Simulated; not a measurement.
# Formation energy of H_i in CaO

An H interstitial, placed behind an O atom, on its antibonding side (H_i) in CaO (Fm3̄m), in a supercell of 54 atoms. The energies are r²SCAN results of an electronic-structure code. Formation energies are given with chemical potentials of the pure elements. Each straight piece belongs to one charge state, whose charge is the slope; dots mark the transition levels.

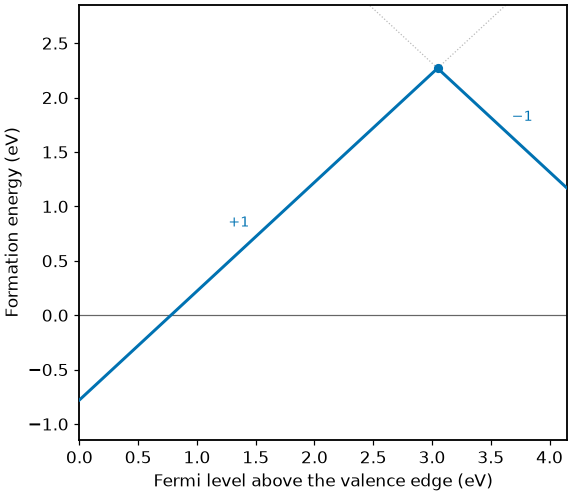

From the valence edge to the conduction edge the lowest charge state goes +1 → −1. The transition level is ε(+1/−1) = 3.05 eV above the valence edge. 0 is never the lowest state: the defect goes from +1 straight to −1, which is called negative-U behaviour. The formation energy is negative below about 0.8 eV; the crystal would take up the defect until the Fermi level leaves that range.

| charge state | formation energy at the valence edge (eV) | at the conduction edge (eV) |
| --- | --- | --- |
| +1 | −0.78 | 3.37 |
| 0 | 3.11 | 3.11 |
| −1 | 5.32 | 1.16 |

Charge states from +1 to −1 were run. Only this site was run; in some charge states another one may be lower. Charged states carry corrections for the periodic images and the potential's zero, of up to 0.18 eV. The gap is 4.15 eV in r²SCAN, as a rule still less than the measured one. H is taken from the pure element. If one of its compounds is more stable under these conditions, the defect costs more, by the same amount in every charge state.

Unless a measurement is named, the values are calculated.

Measured cost of this study's runs, whether or not they are used above, all on 4 threads of Arm Neoverse V1, shared host:

| run | level | formula | atoms | charge | k-mesh | cutoff | runs | wall time |
| --- | --- | --- | --- | --- | --- | --- | --- | --- |
| SCF | r2SCAN | CaO | 2 | 0 | 10×10×10 | 500 eV | 1 | 1 s |
| SCF | r2SCAN | CaO | 54 | 0 | 1×1×1 | 500 eV | 1 | 5.9 s |
| relaxation of atoms | r2SCAN | Ca27HO27 | 55 | -1 | 1×1×1 | 500 eV | 1 | 3.5 min |
| relaxation of atoms | r2SCAN, spin-polarised | Ca27HO27 | 55 | 0 | 1×1×1 | 500 eV | 1 | 7.5 min |
| relaxation of atoms | r2SCAN | Ca27HO27 | 55 | +1 | 1×1×1 | 500 eV | 1 | 2.1 min |
| SCF and bands | r2SCAN | CaO | 2 | 0 | 3×3×3 | 500 eV | 1 | 0.87 s |
| SCF, from a saved state | r2SCAN | Ca27HO27 | 55 | -1 | 2×2×2 | 500 eV | 1 | 99 s |
| SCF, from a saved state | r2SCAN, spin-polarised | Ca27HO27 | 55 | 0 | 2×2×2 | 500 eV | 2 | 3.6 to 4.1 min each |
| SCF and fields at the nuclei, from a saved state | r2SCAN, spin-polarised | Ca27HO27 | 55 | 0 | 2×2×2 | 500 eV | 1 | 3.9 min |
| SCF, from a saved state | r2SCAN | Ca27HO27 | 55 | +1 | 2×2×2 | 500 eV | 1 | 1.7 min |
| SCF and bands | r2SCAN | CaO | 2 | 0 | 6×6×6 | 500 eV | 1 | 1.1 s |
| place-levels (post-processing) | r2SCAN | Ca27HO27 | 55 | 0 | – | – | 1 | 0.31 s |

Each time is that of one step. Some steps read the files of earlier runs, which need not all be listed here.
